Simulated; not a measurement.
# CdSe (P6_3mc): Cd_i (6-fold void), q = −1, part 2 of 2

Wanted: the geometry of Cd_i (6-fold void) at charge −1 in CdSe (P6_3mc), and the states that it brings. We take a cell of 72 host atoms with 1 Cd put in.

Plane-wave PAW DFT, r2SCAN; relaxation and single points of a defect supercell at fixed charge in a uniform background.

So far: The starting structure; Geometry, r2SCAN.

**3. Single point**

Level of this step: plane-wave PAW DFT, r2SCAN; single point of a charged defect supercell on the structure relaxed with r2SCAN; PAW set soft_1.

Defect states can disperse in a cell of this size, so the energy is taken again at a 2×2×2 shifted mesh, on the relaxed structure. This run also reports how far each state near the gap is spread, and the spin density at the nuclei.

The sampling is now a 2×2×2 shifted mesh.

Contents of qm1_M1.point/input.yaml:

```yaml
crystal:
  checkpoint: "../qm1_M1.relax.run"
  host: checkpoint
total_charge: -1
basis:
  ecutwfc: 500
  xc_grid: 2
hamiltonian:
  xc: r2scan
  pseudopotentials: { kind: paw, paw: { folder: soft_1 } }
kpoints:
  mp_grid: { grid: [2, 2, 2], shift: [0.5, 0.5, 0.5] }
magnetization:
  spin_polarized: true
  initial_magnetization: 1
  spin_locking: { lock_magnetization: hard }
scf:
  occupations: { method: fermi_dirac, width: 0.01 }
  max_iter: 100
output:
  forces: true
  eigenvalues: true
  charged_corrections:
    epsilon: [8.02, 8.02, 8.09]
    static_epsilon: [11.43, 11.43, 12.09]
    defect_position: [0.666667, 0.666667, 0.344]
  eigenstates: { localisation: true }
  populations: true
  efg: {}
checkpoint:
  read: "../qm1_M1.relax.run"
  write: "../qm1_M1.point.run"
  compress: false
  write_wavefunctions: false
  write_every: 100000
```

Run with:

```console
$ dft run input.yaml --threads 32 --pin off --max-ram 56524MiB --backend cuda --events-out ev --progress --plain --runs-dir out --max-vram 78GiB
```

The log of the run:

```text
[...]
crystal.checkpoint: the structure is that of <dir>, a `relax` run, at its step 5: its result, under r2scan at a charge of -1 e; 73 atoms read, 0 with a starting moment; crystal.structure_sha256 for th [...]
Cd: output.efg is read without spin–orbit coupling, which moves field gradients at and beside such atoms by some per cent and up to a factor of two; PAW files take it under magnetization.noncollinear  [...]
[...]
Crystal: 73 atoms, lattice volume = 2079.577 Å³
Basis set: ecut = 500 eV, 52785 PW (Γ), exchange–correlation on 192×192×216 points (8 copies of the dense FFT grid, shifted against one another)
[...]
k-points: 4 of 8 (time reversal used)
[...]
SCF iter   1: F=—  HF=-503182.129214 eV  |F-HF|=—  |Δ(HF+E_count)|=         —  Δρ=3.93e-4 (↑3.22e-4 ↓3.93e-4)  dr2=1.70e-2  dr2_τ=6.39e-5  dr2_m=4.58e-4  M=1.000 μB ∫|m|=1.046 μB  β_m=1.20  ethr=1.38e [...]
[...]
SCF 1 converged in 11 iterations: F = -503182.157919 eV  dr2 = 1.45e-8
[...]
SCF converged after 11 iterations
[...]
--- Löwdin populations: 73 sites ---
[...]
spilling = 0.005059 (of n_electrons = 1317.000000)
[...]
```

Elapsed: 26 s, on 1 × NVIDIA GB200 with 32 threads of Arm Neoverse V2, shared host; peak memory 8.8 GiB.

Under r2SCAN at a 2×2×2 shifted mesh the largest force component on this structure is 0.10 eV/Å.

From eigenstates.tsv, first k-point; energies on the run's zero. The participation number counts the atoms that a state is spread over, of 73; bands count from 0.

```csv
spin,band,energy (eV),occupation,participation,largest share on,share
down,652,6.389,1.00,45.9,Se51,0.04
down,653,6.413,1.00,47.6,Se64,0.03
down,654,6.425,1.00,49.9,Se48,0.04
down,655,6.566,1.00,51.4,Se3,0.03
down,656,6.610,1.00,50.6,Se56,0.03
down,657,8.214,1.00,8.9,Cd73,0.30
down,658,9.197,0.00,70.0,Cd73,0.03
down,659,9.641,0.00,56.6,Cd45,0.04
down,660,9.721,0.00,56.1,Cd37,0.04
down,661,9.925,0.00,46.4,Cd69,0.05
down,662,9.959,0.00,43.0,Cd34,0.08
up,653,6.404,1.00,47.6,Se64,0.03
up,654,6.416,1.00,49.9,Se48,0.04
up,655,6.557,1.00,51.4,Se3,0.03
up,656,6.602,1.00,50.6,Se56,0.03
up,657,8.172,1.00,8.8,Cd73,0.30
up,658,9.169,1.00,70.2,Cd73,0.03
up,659,9.619,0.00,57.1,Cd45,0.04
up,660,9.697,0.00,56.4,Cd37,0.04
up,661,9.903,0.00,46.9,Cd69,0.05
up,662,9.937,0.00,42.2,Cd34,0.08
up,663,10.045,0.00,59.3,Cd42,0.04
```

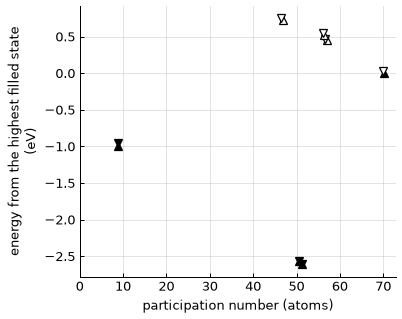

States next to the filling edge at the first k-point: energy against spread. Filled marks are occupied, open marks empty; triangles up and down are the spins.

The atoms' spheres hold 0.51 of the 1 μB, none over 0.04 μB.

Isotropic hyperfine couplings from the contact spin densities (Fermi contact term with core polarisation, no dipolar part), the largest:

```csv
atom,isotope,distance from the centre (Å),contact spin density (e/Å³),A (MHz)
Cd73,111Cd,0.05,7.49,-1056.3
Cd2,111Cd,6.76,1.87,-263.6
Cd1,111Cd,8.22,1.75,-246.6
Cd25,111Cd,6.97,1.75,-246.4
Cd5,111Cd,6.98,1.74,-245.8
Cd17,111Cd,6.97,1.72,-243.3
Cd6,111Cd,8.82,1.70,-240.6
Cd26,111Cd,6.76,1.70,-240.0
Cd18,111Cd,6.76,1.69,-239.1
Cd41,111Cd,6.99,1.65,-233.1
```

From the caveats of place-levels on the r2SCAN run of this state at a 2×2×2 shifted mesh, each cut to its opening words:

- charge −1 (1 μB): it parts from the run at its places by a charge that spreads by about 5.2 Å along one vector (2 Å or more is wide), by its potential at epsilon [8.02, 8.02, [...]
- charge −1 (1 μB): a band-filling correction moves a carrier to the host's band edge, which changes its energy by -1.222 eV
- charge −1 (1 μB): its displacements don't fall off away from the defect: farther atoms stand 0.045 Å off the host's places
- charge −1 (1 μB): its moments are held at its close (magnetization.spin_locking), by a field of 0.175 eV a Bohr magneton, and its energy and levels are of the state that this [...]
- charge −1 (1 μB): flagged: stability check not made

**4. Outcome**

```json
{"charge": "−1", "total moment": "1.00 μB, locked in the input", "energy gained in the first finished relaxation of this state as set up": "0.89 eV, from the start as set up", "largest displacement from the places given at the start": "0.17 Å", "neighbours of Cd73": "Cd 2.90, Cd 2.90, Cd 2.91, Se 2.96, Se 2.97, Se 2.98 Å", "states at the filling edge": "highest filled above lowest empty"}
```

In words: At charge −1 the cell relaxes by 0.89 eV from its start (a figure that depends in part on that start) in its first finished relaxation; after the last one (r2SCAN) atoms stand up to 0.17 Å from the places given at the start. place-levels (r2SCAN) holds charge −1 at 1 μB, and puts (0/−1) at 1.10 eV (with band filling) (no change of the lowest state) above the valence top, with a gap of 1.10 eV. The energy fell by 0.890 eV from the randomly displaced start; against the sites as typed, Se36 ends farthest off, by 0.17 Å. Against a neutral run at the same places, place-levels reads the difference in charge as wide (5.16 Å where it is widest against the cell, wide from 1.95 Å); the carrier so read can be that of either run. Under r2SCAN at a 2×2×2 shifted mesh, the highest filled level lies above the lowest empty one, over k-points or spin channels, under a smearing of 0.01 eV. Under r2SCAN at a 2×2×2 shifted mesh, the place-levels run that reads this state adds a band-filling term of -1.22 eV, which it does where it finds carriers beyond a band edge of the host. Under r2SCAN the spin or a carrier reads as spread out; as far as it is, those hyperfine couplings shrink as the cell grows and aren't those of a centre alone. What this leaves open: r2SCAN makes the gap too small and tends to spread out bound carriers; spin–orbit coupling, which can matter with heavy atoms, is left out.

[Logs are printed without paths, hosts, clocks, repeated set-up lines and the standing remarks that a program may print on its own settings, such as how far it seeks lower states.]

[Hosts, paths, dates, database ids (printed as entryN), source tags and the programs' standing remarks are cut or masked in the printed files.]

[A defect's name tells the site on which it was built; relaxed atoms can leave that site.]

[For some hosts the program warned that the k-mesh of the response run may be too coarse for force constants and the static dielectric constant; such warnings are not shown here.]
